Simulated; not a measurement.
Geometry relaxation of C (part 1 of 2)

- system: C (4 atoms in the cell)
- method: DFT r2SCAN, scalar-relativistic, plane waves, PAW, no spin polarisation

The structure was made by swapping elements on the sites of another compound; it need not be a known phase. It belongs to a series of runs on one base structure; here: Ge -> C on all its sites, cell and atoms relaxed. Figures and captions count atoms from 1; the log counts them from 0 in places.

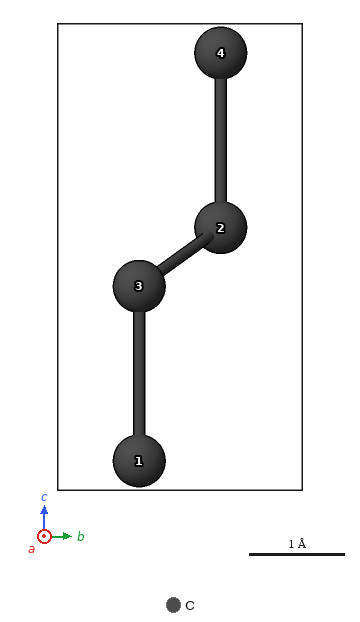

Figure 1. The starting structure (ball-and-stick view of the cell of the calculation, along the a axis; atoms are numbered from 1 in the order of the input). Near neighbours in the crystal (not all of them lie inside the picture): C has 4 C at 1.84 to 1.85 Å.

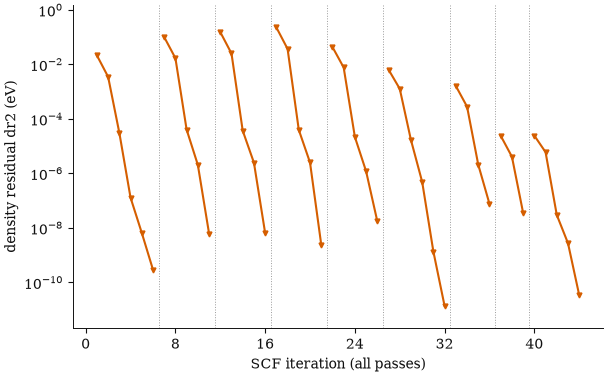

Figure 2. Convergence of the self-consistent field: density residual dr2 against the SCF iteration. The dotted lines part the SCF passes of the relaxation: geometry steps, rejected trials and re-solves on a re-selected basis. The 9 passes take 3 to 6 iterations each, 44 in all.

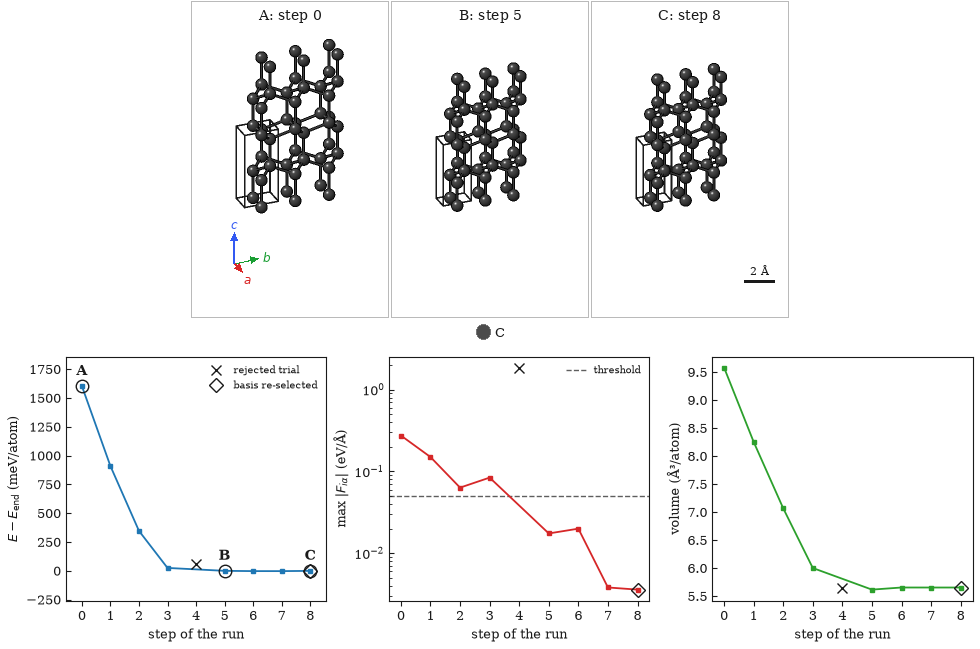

Figure 3. Frames of the relaxation (ball-and-stick view of the cell of the calculation, repeated 2 × 3 × 2, seen slightly off an axis) above the curves, on which the letters mark them (the first geometry is step 0 here and step 1 in the log).

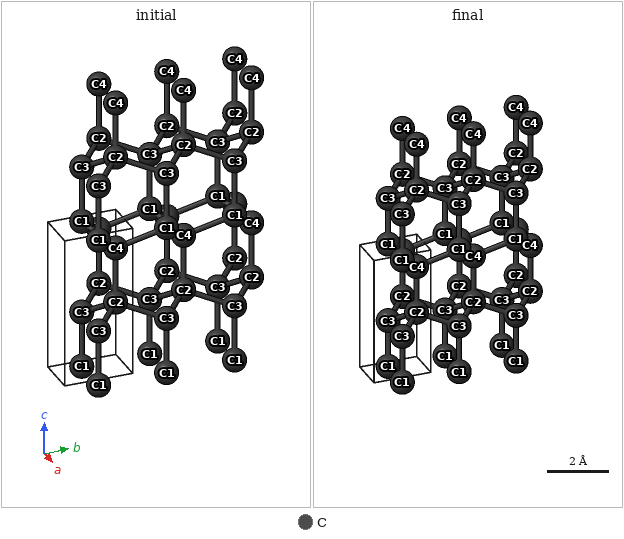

Figure 4. Before (left) and after (right) the relaxation, at one scale (ball-and-stick view of the cell of the calculation, repeated 2 × 3 × 2, seen slightly off an axis). The energy falls by 1606 meV per atom in 7 geometry steps. Largest force component: 0.27 eV/Å at the start, 0.0036 eV/Å at the end. The pressure goes from −83.51 to 0.11 GPa. The line search rejected the trial step at point 4 (counted from 0) and went back. The atoms keep their places relative to the cell (all moves are under 0.005 Å). Cell: a = b 2.992 → 2.503 Å (−16.3 %), c 4.944 → 4.168 Å (−15.7 %). Volume −41.0 %. Among the contacts that change: C1–C4 1.836 → 1.537 Å, C1–C3 1.849 → 1.561 Å. The space group stays P6_3/mmc (No. 194). A last SCF at the same geometry on a re-selected plane-wave basis shifts the energy by +2.0 meV per atom. (Atoms are counted from 1 in the order of the input.)

The input and output of the run follow.

**Input**
```yaml
crystal:
  lattice:
    - [2.9919201259, 0.0, 0.0]
    - [-1.495960063, 2.5910788351, 0.0]
    - [0.0, 0.0, 4.9440742372]
  atoms:
    - { symbol: C, position: [0.6666666667, 0.3333333333, 0.062981434] }
    - { symbol: C, position: [0.3333333333, 0.6666666667, 0.562981434] }
    - { symbol: C, position: [0.6666666667, 0.3333333333, 0.437018566] }
    - { symbol: C, position: [0.3333333333, 0.6666666667, 0.937018566] }
basis:
  ecutwfc: 500
kpoints:
  mp_grid: { grid: [6, 6, 4] }
hamiltonian:
  xc: r2scan
scf:
  occupations: { method: gaussian, width: 0.1 }
output:
  forces: true
  stress: true
  eigenvalues: true
relax:
  adjacent_minimum: "off"
  f_tol: 0.05
  max_steps: 60
  cell: { stress_tol: 0.5 }
```

Launch command:
```bash
dft run input.yaml --threads 1 --pin off --max-ram 2560MiB --backend cpu --events-out ev --progress --plain --runs-dir out
```

**What the program printed**
```
Engine: dft, x86_64-unknown-linux-gnu
Pseudopotentials: kind: paw
Pseudopotential: C, paw, valence charge 4, recommended cutoff 500 eV (meta_gga), C.paw
Functional definition: r2SCAN
  parameter k0 = 0.174
  parameter k1 = 0.065
  parameter a1 = 4.9479
  exchange = r2scan_x(k0 = k0, k1 = k1, a1 = a1)
  correlation = r2scan_c
Crystal: 4 atoms, lattice volume = 38.328 Å³
Basis set: ecut = 500 eV, 991 PW (Γ), exchange–correlation on 96×96×160 points (64 copies of the dense FFT grid, shifted against one another)
Bands: 12, of which v1, the nominal top of the filled ones, is band 8 counted from 1 (7 counted from 0)
Symmetry: 24 space group operations
Space group: P63/mmc (ITA 194), of the structure as read, at distance tolerance 3.4e-5 Å
k-points: 21 of 144
Non-local potential: C, projectors of the file, l = 0: 2, l = 1: 2, l = 2: 1
PAW form: soft (Blöchl's): semilocal exchange-correlation on the pseudo side does not see the compensation charge
PAW frozen core: C, regenerated for the run's functional (the file was generated under x = pbe(κ = 0.804, μ = 0.2195149727645171), c = pbe(β = 0.06672455060314922))
PAW one-centre angular grid: C, 302 points (default); XC on 239 of its mesh's 2573 points in the sphere
Initial density: superposition of atomic densities (neutral atoms: chi_scale 0, normalization atom), corrected by the library's trained network
Initial wavefunctions: pseudopotential atomic-orbital guess
Functional: x = r2scan, c = r2scan; τ floored in thin density (d = 2e-4 eV/Å³)
SCF iter   1: F=—  HF=-999.671471 eV  |F-HF|=—  |Δ(HF+E_count)|=         —  Δρ=1.06e-2  dr2=2.15e-2  dr2_τ=1.27e-1  ethr=1.77e-3  ⟨swp⟩=4.0  Hψ=1224  notcnv=0
preconditioner: auto → none  [insulator: Δε(μ)=2.712 eV  Ē_g=12.213 eV  σ=0.100 eV  W_gap=1.00  n_scr=2 (ndim 8)  ℏωp=24.0 eV  f_vac=0.000  D(μ)=0.00/eV (n_scr^D=0)  ε∞_Penn≈4.9]
SCF iter   2: F=—  HF=-999.686675 eV  |F-HF|=—  |Δ(HF+E_count)|=   1.52e-2  Δρ=4.74e-3  dr2=3.52e-3  dr2_τ=1.59e-4  ethr=1.34e-4  ⟨swp⟩=3.0  Hψ=670  notcnv=0
SCF iter   3: F=—  HF=-999.686181 eV  |F-HF|=—  |Δ(HF+E_count)|=   4.94e-4  Δρ=4.59e-4  dr2=3.09e-5  dr2_τ=2.21e-6  ethr=2.20e-5  ⟨swp⟩=2.2  Hψ=423  notcnv=0
SCF iter   4: F=—  HF=-999.686187 eV  |F-HF|=—  |Δ(HF+E_count)|=   6.44e-6  Δρ=3.54e-5  dr2=1.29e-7  dr2_τ=6.77e-8  ethr=1.93e-7  ⟨swp⟩=1.2  Hψ=280  notcnv=0
iter 5 did not close the SCF: its close was put off for the readings that it lacked (scf_convergence_deferred on its scf_iter line)
SCF iter   5: F=-999.686188 eV  HF=-999.686188 eV  |F-HF|=1.37e-8  |Δ(HF+E_count)|=   5.76e-7  Δρ=6.58e-6  dr2=6.62e-9  dr2_τ=9.40e-10  ethr=8.03e-10  ⟨swp⟩=2.0  Hψ=420  notcnv=0
SCF iter   6: F=-999.686188 eV  HF=-999.686188 eV  |F-HF|=3.41e-13  |Δ(HF+E_count)|=   1.45e-8  Δρ=1.18e-6  dr2=2.94e-10  dr2_τ=2.72e-11  ethr=4.14e-11  ⟨swp⟩=2.0  Hψ=801  notcnv=0
SCF 1 converged in 6 iterations: F = -999.686188 eV  dr2 = 2.94e-10
  greatest PAW one-centre occupation: 0.626 electrons in one spin orbital (limit 2), on the C atom at site 3 (counted from 0), in its partial waves of l = 0
relax step   1: F+E_penalty+E_count = -999.68618770 eV  Δ(F+E_penalty+E_count) = +0.000e0 eV  max|allowed force component| = 2.745e-1 eV/Å  Δτ_max = 0.0000 Å  P = -83.512 GPa  Ω = 38.328 Å³  (6 SCF iters, dr2 threshold 1.00e-7 eV, accepted)
Crystal: 4 atoms, lattice volume = 33.021 Å³
Basis set: ecut = 500 eV, 833 PW (Γ), exchange–correlation on 96×96×160 points (64 copies of the dense FFT grid, shifted against one another)
Initial density: handed on by an earlier stage of this run
Initial wavefunctions: those handed on with the density
iter 1 solved again at ethr=6.30e-4 eV; its pass at ethr=3.10e-3 eV (dr2=1.01e-1 eV) is discarded
SCF iter   1: F=—  HF=-1002.316789 eV  |F-HF|=—  |Δ(HF+E_count)|=         —  Δρ=1.78e-2  dr2=1.01e-1  dr2_τ=1.27e-1  ethr=6.30e-4  ⟨swp⟩=1.0  Hψ=2093  notcnv=0
preconditioner: auto → none  [insulator: Δε(μ)=3.605 eV  Ē_g=13.671 eV  σ=0.100 eV  W_gap=1.00  n_scr=2 (ndim 8)  ℏωp=25.8 eV  f_vac=0.000  D(μ)=0.00/eV (n_scr^D=0)  ε∞_Penn≈4.6]
SCF iter   2: F=—  HF=-1002.463989 eV  |F-HF|=—  |Δ(HF+E_count)|=   1.47e-1  Δρ=7.37e-3  dr2=1.70e-2  dr2_τ=4.63e-4  ethr=6.30e-4  ⟨swp⟩=2.8  Hψ=493  notcnv=0
SCF iter   3: F=—  HF=-1002.462624 eV  |F-HF|=—  |Δ(HF+E_count)|=   1.37e-3  Δρ=5.78e-4  dr2=4.04e-5  dr2_τ=9.69e-6  ethr=1.06e-4  ⟨swp⟩=2.1  Hψ=416  notcnv=0
SCF iter   4: F=—  HF=-1002.462661 eV  |F-HF|=—  |Δ(HF+E_count)|=   3.66e-5  Δρ=1.33e-4  dr2=2.06e-6  dr2_τ=2.34e-7  ethr=2.53e-7  ⟨swp⟩=2.6  Hψ=432  notcnv=0
SCF iter   5: F=-1002.462663 eV  HF=-1002.462663 eV  |F-HF|=1.82e-9  |Δ(HF+E_count)|=   2.03e-6  Δρ=6.15e-6  dr2=6.24e-9  dr2_τ=1.99e-10  ethr=2.50e-9  ⟨swp⟩=6.6  Hψ=1324  notcnv=0
SCF 2 converged in 5 iterations: F = -1002.462663 eV  dr2 = 6.24e-9
  greatest PAW one-centre occupation: 0.623 electrons in one spin orbital (limit 2), on the C atom at site 3 (counted from 0), in its partial waves of l = 0
relax step   2: F+E_penalty+E_count = -1002.46266293 eV  Δ(F+E_penalty+E_count) = -2.776e0 eV  max|allowed force component| = 1.499e-1 eV/Å  Δτ_max = 0.0028 Å  P = -82.129 GPa  Ω = 33.021 Å³  energy of the carried Pulay correction = +7.898e-4 eV  (5 SCF iters, dr2 threshold 4.00e-7 eV, accepted)
Crystal: 4 atoms, lattice volume = 28.276 Å³
Basis set: ecut = 500 eV, 701 PW (Γ), exchange–correlation on 96×96×160 points (64 copies of the dense FFT grid, shifted against one another)
iter 1 solved again at ethr=9.52e-4 eV; its pass at ethr=3.10e-3 eV (dr2=1.52e-1 eV) is discarded
SCF iter   1: F=—  HF=-1004.552663 eV  |F-HF|=—  |Δ(HF+E_count)|=         —  Δρ=2.42e-2  dr2=1.54e-1  dr2_τ=1.75e-1  ethr=9.52e-4  ⟨swp⟩=1.0  Hψ=2145  notcnv=0
preconditioner: auto → none  [insulator: Δε(μ)=4.152 eV  Ē_g=15.371 eV  σ=0.100 eV  W_gap=1.00  n_scr=2 (ndim 8)  ℏωp=27.9 eV  f_vac=0.000  D(μ)=0.00/eV (n_scr^D=0)  ε∞_Penn≈4.3]
SCF iter   2: F=—  HF=-1004.714704 eV  |F-HF|=—  |Δ(HF+E_count)|=   1.62e-1  Δρ=9.69e-3  dr2=2.52e-2  dr2_τ=7.87e-4  ethr=9.52e-4  ⟨swp⟩=2.9  Hψ=494  notcnv=0
SCF iter   3: F=—  HF=-1004.712108 eV  |F-HF|=—  |Δ(HF+E_count)|=   2.60e-3  Δρ=6.04e-4  dr2=3.70e-5  dr2_τ=1.19e-5  ethr=1.57e-4  ⟨swp⟩=2.8  Hψ=484  notcnv=0
SCF iter   4: F=—  HF=-1004.712151 eV  |F-HF|=—  |Δ(HF+E_count)|=   4.36e-5  Δρ=1.55e-4  dr2=2.48e-6  dr2_τ=3.12e-7  ethr=2.31e-7  ⟨swp⟩=2.5  Hψ=407  notcnv=0
SCF iter   5: F=-1004.712154 eV  HF=-1004.712154 eV  |F-HF|=5.44e-9  |Δ(HF+E_count)|=   2.68e-6  Δρ=6.82e-6  dr2=6.50e-9  dr2_τ=7.52e-10  ethr=2.50e-9  ⟨swp⟩=6.3  Hψ=1307  notcnv=0
SCF 3 converged in 5 iterations: F = -1004.712154 eV  dr2 = 6.50e-9
  greatest PAW one-centre occupation: 0.631 electrons in one spin orbital (limit 2), on the C atom at site 2 (counted from 0), in its partial waves of l = 0
relax step   3: F+E_penalty+E_count = -1004.71215416 eV  Δ(F+E_penalty+E_count) = -2.249e0 eV  max|allowed force component| = 6.334e-2 eV/Å  Δτ_max = 0.0012 Å  P = -66.068 GPa  Ω = 28.276 Å³  energy of the carried Pulay correction = +1.603e-3 eV  (5 SCF iters, dr2 threshold 4.00e-7 eV, accepted)
Crystal: 4 atoms, lattice volume = 24.013 Å³
Basis set: ecut = 500 eV, 603 PW (Γ), exchange–correlation on 96×96×160 points (64 copies of the dense FFT grid, shifted against one another)
iter 1 solved again at ethr=1.41e-3 eV; its pass at ethr=3.10e-3 eV (dr2=2.26e-1 eV) is discarded
SCF iter   1: F=—  HF=-1005.815579 eV  |F-HF|=—  |Δ(HF+E_count)|=         —  Δρ=3.29e-2  dr2=2.28e-1  dr2_τ=2.50e-1  ethr=1.41e-3  ⟨swp⟩=1.0  Hψ=2151  notcnv=0
preconditioner: auto → none  [insulator: Δε(μ)=4.045 eV  Ē_g=17.276 eV  σ=0.100 eV  W_gap=1.00  n_scr=2 (ndim 8)  ℏωp=30.3 eV  f_vac=0.000  D(μ)=0.00/eV (n_scr^D=0)  ε∞_Penn≈4.1]
SCF iter   2: F=—  HF=-1006.001722 eV  |F-HF|=—  |Δ(HF+E_count)|=   1.86e-1  Δρ=1.31e-2  dr2=3.72e-2  dr2_τ=1.34e-3  ethr=1.41e-3  ⟨swp⟩=3.0  Hψ=494  notcnv=0
SCF iter   3: F=—  HF=-1005.997912 eV  |F-HF|=—  |Δ(HF+E_count)|=   3.81e-3  Δρ=6.98e-4  dr2=3.96e-5  dr2_τ=1.62e-5  ethr=2.33e-4  ⟨swp⟩=3.0  Hψ=502  notcnv=0
SCF iter   4: F=—  HF=-1005.997953 eV  |F-HF|=—  |Δ(HF+E_count)|=   4.05e-5  Δρ=1.68e-4  dr2=2.52e-6  dr2_τ=3.65e-7  ethr=2.47e-7  ⟨swp⟩=2.8  Hψ=439  notcnv=0
SCF iter   5: F=-1005.997956 eV  HF=-1005.997956 eV  |F-HF|=6.68e-9  |Δ(HF+E_count)|=   3.30e-6  Δρ=6.03e-6  dr2=2.45e-9  dr2_τ=1.09e-9  ethr=2.50e-9  ⟨swp⟩=6.6  Hψ=1307  notcnv=0
SCF 4 converged in 5 iterations: F = -1005.997956 eV  dr2 = 2.45e-9
  greatest PAW one-centre occupation: 0.650 electrons in one spin orbital (limit 2), on the C atom at site 3 (counted from 0), in its partial waves of l = 0
relax step   4: F+E_penalty+E_count = -1005.99795602 eV  Δ(F+E_penalty+E_count) = -1.286e0 eV  max|allowed force component| = 8.399e-2 eV/Å  Δτ_max = 0.0001 Å  P = -24.128 GPa  Ω = 24.013 Å³  energy of the carried Pulay correction = +2.439e-3 eV  (5 SCF iters, dr2 threshold 4.00e-7 eV, accepted)
Crystal: 4 atoms, lattice volume = 22.608 Å³
Basis set: ecut = 500 eV, 579 PW (Γ), exchange–correlation on 96×96×160 points (64 copies of the dense FFT grid, shifted against one another)
iter 1 solved again at ethr=2.67e-4 eV; its pass at ethr=3.10e-3 eV (dr2=4.27e-2 eV) is discarded
SCF iter   1: F=—  HF=-1005.827934 eV  |F-HF|=—  |Δ(HF+E_count)|=         —  Δρ=1.61e-2  dr2=4.37e-2  dr2_τ=5.40e-2  ethr=2.67e-4  ⟨swp⟩=1.0  Hψ=2082  notcnv=0
preconditioner: auto → none  [insulator: Δε(μ)=3.633 eV  Ē_g=17.876 eV  σ=0.100 eV  W_gap=1.00  n_scr=2 (ndim 8)  ℏωp=31.2 eV  f_vac=0.000  D(μ)=0.00/eV (n_scr^D=0)  ε∞_Penn≈4.1]
SCF iter   2: F=—  HF=-1005.866259 eV  |F-HF|=—  |Δ(HF+E_count)|=   3.83e-2  Δρ=6.99e-3  dr2=7.75e-3  dr2_τ=3.03e-4  ethr=2.67e-4  ⟨swp⟩=3.0  Hψ=504  notcnv=0
SCF iter   3: F=—  HF=-1005.866070 eV  |F-HF|=—  |Δ(HF+E_count)|=   1.89e-4  Δρ=5.89e-4  dr2=2.18e-5  dr2_τ=3.30e-6  ethr=4.85e-5  ⟨swp⟩=2.4  Hψ=432  notcnv=0
SCF iter   4: F=—  HF=-1005.866083 eV  |F-HF|=—  |Δ(HF+E_count)|=   1.30e-5  Δρ=1.42e-4  dr2=1.20e-6  dr2_τ=1.50e-7  ethr=1.37e-7  ⟨swp⟩=2.6  Hψ=420  notcnv=0
SCF iter   5: F=-1005.866085 eV  HF=-1005.866085 eV  |F-HF|=1.86e-8  |Δ(HF+E_count)|=   1.75e-6  Δρ=1.38e-5  dr2=1.76e-8  dr2_τ=2.43e-9  ethr=2.50e-9  ⟨swp⟩=6.8  Hψ=1350  notcnv=0
SCF 5 converged in 5 iterations: F = -1005.866085 eV  dr2 = 1.76e-8
  greatest PAW one-centre occupation: 0.659 electrons in one spin orbital (limit 2), on the C atom at site 3 (counted from 0), in its partial waves of l = 0
relax step   5: F+E_penalty+E_count = -1005.86608471 eV  Δ(F+E_penalty+E_count) = +1.319e-1 eV  max|allowed force component| = 1.857e0 eV/Å  Δτ_max = 0.0280 Å  P = +1.685 GPa  Ω = 22.608 Å³  energy of the carried Pulay correction = +2.740e-3 eV  (5 SCF iters, dr2 threshold 4.00e-7 eV, rejected (line search))
```

Time and hardware: the r2SCAN cell relaxation behind this (4 atoms in its input) took 7.6 s of wall time on one thread of Intel Xeon 6975P-C (Granite Rapids), with a peak memory of 0.44 GiB. The host was shared with other jobs. The program was a development build.
